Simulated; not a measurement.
# CH₃BOS: single points with varied inputs, part 2 of 2

Gaussian basis; the settings change from run to run.

## Step 7: wB97X-V/def2-TZVPP

This run has charge -1, multiplicity 2.

in.yaml

```yaml
crystal:
  periodic: [false, false, false]
  atoms:
    - {symbol: S, position_ang: [-1.454880, 1.303999, -0.810467]}
    - {symbol: B, position_ang: [-0.241998, 0.188880, -0.163912]}
    - {symbol: C, position_ang: [0.827737, -0.284229, 0.784935]}
    - {symbol: O, position_ang: [0.290602, -1.012575, -0.408000]}
    - {symbol: H, position_ang: [-1.820247, 0.516200, -1.838750]}
    - {symbol: H, position_ang: [1.869477, 0.000238, 0.668938]}
    - {symbol: H, position_ang: [0.590610, -0.780513, 1.721456]}
basis:
  gaussian: {orbitals: def2-TZVPP}
total_charge: -1
magnetization: {spin_polarized: true, initial_magnetization: 1}
hamiltonian: {xc: {name: wB97X-V}}
```

On the command line:

```
> dft run in.yaml --threads 2 --pin off --events-out ev --progress --plain --max-ram 4352MiB
```

Output:

```text
Functional definition: wB97X-V
  name "wB97X-V"
  cite "Mardirossian & Head-Gordon, Phys. Chem. Chem. Phys. 16, 9904 (2014) doi:10.1039/C3CP54374A"
  cite "Becke, J. Chem. Phys. 107, 8554 (1997) doi:10.1063/1.475007"
  cite "Vydrov & Van Voorhis, J. Chem. Phys. 133, 244103 (2010) doi:10.1063/1.3521275"
  parameter omega = 0.3/bohr
  parameter cx = 0.167
  parameter cx1 = 0.603
  parameter cx2 = 1.194
  parameter css0 = 0.556
  parameter css1 = -0.257
  parameter cos0 = 1.219
  parameter cos1 = -1.850
  parameter b = 6.0
  parameter c = 0.01
  exchange = spin_sum(e_x_unif_sr(omega)*poly(b97_u_x, 1 - cx, cx1, cx2)) + cx*exact_x_sr(omega) + exact_x_lr(omega)
  correlation = spin_sum(e_c_pw_same_spin*poly(b97_u_same, css0, css1))
      + integral(e_c_pw_opposite_spin*poly(b97_u_opposite, cos0, cos1)) + vv10(b, c)
968 factors; their error is unknown
220 factors; integrals over basis functions are off by at most 1.0e-5 eV
mean field evaluation 1: about -14639.9694 eV, gradient 1.6e1 eV
mean field evaluation 2: about -14640.8316 eV, gradient 1.4e1 eV
mean field evaluation 4: about -14641.7136 eV, gradient 2.0e0 eV
mean field evaluation 8: about -14641.8691 eV, gradient 3.1e-1 eV
mean field evaluation 16: about -14641.8971 eV, gradient 3.0e-2 eV
mean field evaluation 32: about -14641.8971 eV, gradient 7.2e-5 eV
mean field evaluation 64: about -14641.9155 eV, gradient 3.4e-3 eV
mean field evaluation 96: about -14641.9114 eV, gradient 1.9e-1 eV
mean field -14641.91550900 eV, -538.0804703090 hartree, gradient 2.2e-6 eV, S^2 0.754996; 12 other end points of the search recorded, 0 dependent functions left out
reference -14641.91550843 eV, -538.0804702881 hartree; 20, 19 occupied and 157, 158 virtual orbitals, 968 factors
Total energy: -14641.91550843 eV, -538.0804702881 hartree
```

Wall time 1.7 min (2 threads of Arm Neoverse V2, shared host); peak memory 0.74 GiB.

⟨S²⟩ 0.755.

## Step 8: PBE/aug-cc-pVTZ

This run has relativity set to scalar.

in.yaml: that of step 7 with these lines changed.

```diff
@@ -11,5 +11,4 @@
 basis:
-  gaussian: {orbitals: def2-TZVPP}
-total_charge: -1
-magnetization: {spin_polarized: true, initial_magnetization: 1}
-hamiltonian: {xc: {name: wB97X-V}}
+  gaussian: {orbitals: aug-cc-pVTZ}
+hamiltonian: {xc: {name: PBE}, pseudopotentials: {relativity: scalar}}
+output: {forces: true}
```

Launched as before.

Output:

```text
Functional definition: PBE
  name "PBE"
  cite "Perdew, Burke & Ernzerhof, Phys. Rev. Lett. 77, 3865 (1996) doi:10.1103/PhysRevLett.77.3865"
  parent pbe
  parameter kappa = 0.804
  parameter beta = 0.06672455060314922
  exchange = pbe_x(kappa = kappa, mu = beta*pi^2/3)
  correlation = pbe_c(beta = beta)
1180 factors; their error is unknown
mean field evaluation 1: about -14656.1320 eV, gradient 6.5e1 eV
mean field evaluation 2: about -14584.9445 eV, gradient 1.7e2 eV
mean field evaluation 4: about -14664.5728 eV, gradient 2.6e1 eV
mean field evaluation 8: about -14665.7755 eV, gradient 1.8e-1 eV
mean field evaluation 16: about -14665.7371 eV, gradient 8.1e-3 eV
mean field -14665.73705750 eV, -538.9558960694 hartree, gradient 2.6e-5 eV, S^2 0.000000; 0 other end points of the search recorded, 0 dependent functions left out
the calculation of the forces begins
reference -14665.73711790 eV, -538.9558982893 hartree; 19, 19 occupied and 238, 238 virtual orbitals, 1180 factors
Total energy: -14665.73711790 eV, -538.9558982893 hartree
Relativity: scalar
Atom 0 at    -1.454880     1.303999    -0.810467 Å, force    -0.071180     0.313254     0.145904 eV/Å
Atom 1 at    -0.241998     0.188880    -0.163912 Å, force    -0.279293     0.512734     0.040978 eV/Å
Atom 2 at     0.827737    -0.284229     0.784935 Å, force     0.196184     0.234553     0.412316 eV/Å
Atom 3 at     0.290602    -1.012575    -0.408000 Å, force     0.056939    -0.849258    -0.560762 eV/Å
Atom 4 at    -1.820247     0.516200    -1.838750 Å, force    -0.092018    -0.167855    -0.236333 eV/Å
Atom 5 at     1.869477     0.000238     0.668938 Å, force     0.227013     0.059067    -0.009951 eV/Å
Atom 6 at     0.590610    -0.780513     1.721456 Å, force    -0.037646    -0.102495     0.207848 eV/Å
Dipole moment:    -0.021777     0.088088     0.038888 e Å
```

Run time: 3.9 s. Hardware: 2 threads of Arm Neoverse V2, shared host; peak memory 0.34 GiB.

Largest force 1.019 eV/Å, dipole 0.47 D.

## Step 9: SVWN5/def2-SVP

in.yaml: that of step 8 with these lines changed.

```diff
@@ -11,4 +11,3 @@
 basis:
-  gaussian: {orbitals: aug-cc-pVTZ}
-hamiltonian: {xc: {name: PBE}, pseudopotentials: {relativity: scalar}}
-output: {forces: true}
+  gaussian: {orbitals: def2-SVP}
+hamiltonian: {xc: {name: SVWN5}}
```

Same command.

Output:

```text
Functional definition: SVWN5
  name "SVWN5"
  cite "Dirac, Proc. Camb. Phil. Soc. 26, 376 (1930) doi:10.1017/S0305004100016108"
  cite "Slater, Phys. Rev. 81, 385 (1951) doi:10.1103/PhysRev.81.385"
  cite "Vosko, Wilk & Nusair, Can. J. Phys. 58, 1200 (1980) doi:10.1139/p80-159"
  exchange = slater_x
  correlation = vwn5_c
834 factors; their error is unknown
mean field evaluation 1: about -14563.4086 eV, gradient 5.0e1 eV
mean field evaluation 2: about -14538.2788 eV, gradient 1.1e2 eV
mean field evaluation 4: about -14569.3633 eV, gradient 1.1e1 eV
mean field evaluation 8: about -14569.6150 eV, gradient 2.2e-1 eV
mean field evaluation 16: about -14569.5746 eV, gradient 4.9e-5 eV
mean field -14569.57458823 eV, -535.4219905050 hartree, gradient 4.9e-5 eV, S^2 0.000000; 0 other end points of the search recorded, 0 dependent functions left out
reference -14569.57461493 eV, -535.4219914861 hartree; 19, 19 occupied and 56, 56 virtual orbitals, 834 factors
Total energy: -14569.57461493 eV, -535.4219914861 hartree
```

Run time: 0.4 s. Hardware: 2 threads of Arm Neoverse V2, shared host; peak memory 0.34 GiB.

## Step 10: B2PLYP/def2-TZVPP

Set apart from the defaults: charge -1, multiplicity 2, atoms shaken by 0.15 Å, density fitting with def2-universal-jkfit, relativity set to none, high accuracy.

in.yaml

```yaml
crystal:
  periodic: [false, false, false]
  atoms:
    - {symbol: S, position_ang: [-1.795996, 1.322003, -0.633096]}
    - {symbol: B, position_ang: [-0.108010, 0.380377, -0.436134]}
    - {symbol: C, position_ang: [0.741922, -0.116564, 1.044624]}
    - {symbol: O, position_ang: [0.363320, -1.168370, -0.136473]}
    - {symbol: H, position_ang: [-1.812943, 0.566673, -1.794375]}
    - {symbol: H, position_ang: [1.966104, -0.061584, 0.816844]}
    - {symbol: H, position_ang: [0.473432, -0.513282, 1.703089]}
basis:
  gaussian: {orbitals: def2-TZVPP, fitting: {mean_field: def2-universal-jkfit}}
total_charge: -1
magnetization: {spin_polarized: true, initial_magnetization: 1}
hamiltonian: {xc: {name: B2PLYP}, pseudopotentials: {relativity: none}}
accuracy: high
output: {forces: true}
```

Same command.

Output:

```text
Functional definition: B2PLYP
  name "B2PLYP"
  cite "Grimme, J. Chem. Phys. 124, 034108 (2006) doi:10.1063/1.2148954"
  cite "Becke, Phys. Rev. A 38, 3098 (1988) doi:10.1103/PhysRevA.38.3098"
  cite "Lee, Yang & Parr, Phys. Rev. B 37, 785 (1988) doi:10.1103/PhysRevB.37.785"
  parameter a = 0.53
  parameter c = 0.27
  exchange = (1 - a)*b88_x + a*exact_x
  correlation = (1 - c)*lyp_c + c*(mp2_os + mp2_ss)
409 factors; integrals over basis functions are off by at most 1.3e0 eV
mean field evaluation 1: about -14627.0638 eV, gradient 1.8e1 eV
mean field evaluation 2: about -14627.0639 eV, gradient 1.8e1 eV
mean field evaluation 4: about -14629.2071 eV, gradient 2.7e0 eV
mean field evaluation 8: about -14629.2992 eV, gradient 1.7e-1 eV
mean field evaluation 16: about -14629.2999 eV, gradient 8.9e-4 eV
mean field evaluation 32: about -14629.2999 eV, gradient 8.2e-8 eV
mean field -14629.29987061 eV, -537.6168541492 hartree, gradient 8.2e-8 eV, S^2 0.755567; 0 other end points of the search recorded, 0 dependent functions left out
8 core orbitals not correlated: weight in the atoms' cores, before any rotation towards them, 1.000 or more for the frozen orbitals, at most 0.000 for the correlated occupied ones
reference -14629.29989511 eV, -537.6168550498 hartree; 12, 11 occupied and 157, 158 virtual orbitals, 409 factors
second order -23.77263583 eV of doubles, -0.00000000 eV of singles
the calculation of the forces begins
Total energy: -14635.71850679 eV, -537.8527346781 hartree
Atom 0 at    -1.795996     1.322003    -0.633096 Å, force     0.426047    -1.647559    -0.911897 eV/Å
Atom 1 at    -0.108010     0.380377    -0.436134 Å, force     2.658982    -3.004363     3.134084 eV/Å
Atom 2 at     0.741922    -0.116564     1.044624 Å, force     9.175694     9.644181   -22.592489 eV/Å
Atom 3 at     0.363320    -1.168370    -0.136473 Å, force    -1.580551     3.855692     0.118495 eV/Å
Atom 4 at    -1.812943     0.566673    -1.794375 Å, force    -0.541954     0.904177     0.693000 eV/Å
Atom 5 at     1.966104    -0.061584     0.816844 Å, force    -3.158795     0.159577     1.536349 eV/Å
Atom 6 at     0.473432    -0.513282     1.703089 Å, force    -6.979423    -9.911705    18.022459 eV/Å
Dipole moment:    -0.375097     0.168588     0.122419 e Å
```

It took 28 s on 2 threads of Arm Neoverse V2, shared host; peak memory 0.49 GiB.

Largest force 26.223 eV/Å, ⟨S²⟩ 0.756.

## Step 11: The runs in one table

```csv
level,charge,multiplicity,geometry,functions,energy (eV),time
RPA/pcseg-2,0,1,"relaxed, point charge",166,-14627.179,1.7 s
r2SCAN/STO-3G,0,1,relaxed,27,-14473.736,0.55 s
B2PLYP/6-31G,0,1,relaxed,46,-14632.404,1.6 s
wB97M-V/def2-mTZVPP,0,1,scaled,104,-14644.223,32 s
PBE0/def2-TZVP,-1,2,shaken,148,-14636.435,27 s
wB97X-V/def2-TZVPP,-1,2,relaxed,177,-14641.916,1.7 min
PBE/aug-cc-pVTZ,0,1,relaxed,257,-14665.737,3.9 s
SVWN5/def2-SVP,0,1,relaxed,75,-14569.575,0.4 s
B2PLYP/def2-TZVPP,-1,2,shaken,177,-14635.719,28 s
```

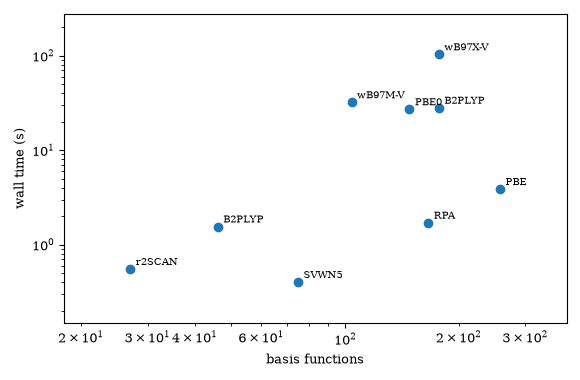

Wall time against the number of basis functions (shared host).

## Step 12: Outcome

This closing draws on all 2 parts.

| quantity | value |
| --- | --- |
| runs | 9 |
| quickest | SVWN5/def2-SVP, 0.4 s |
| slowest | wB97X-V/def2-TZVPP, 1.7 min |
| spread of total energies, same state and geometry | 192.0 eV |
| dipole, same state and geometry | 0.44 to 0.47 D |

In words: Run time spans a factor of 258, from SVWN5/def2-SVP to wB97X-V/def2-TZVPP. The jobs differ in tasks and options as well as level. The totals spread over 192 eV; they can't be compared across methods or bases. Some of these runs are scalar-relativistic and others not, which shifts the totals of all-electron atoms past neon by eV; core potentials, where a basis has them, take the core out of the total altogether. At the PBE0-D4/def2-TZVP geometry and in the same state, runs without warnings or point charges leave forces up to 3.19 eV/Å (B2PLYP/6-31G).
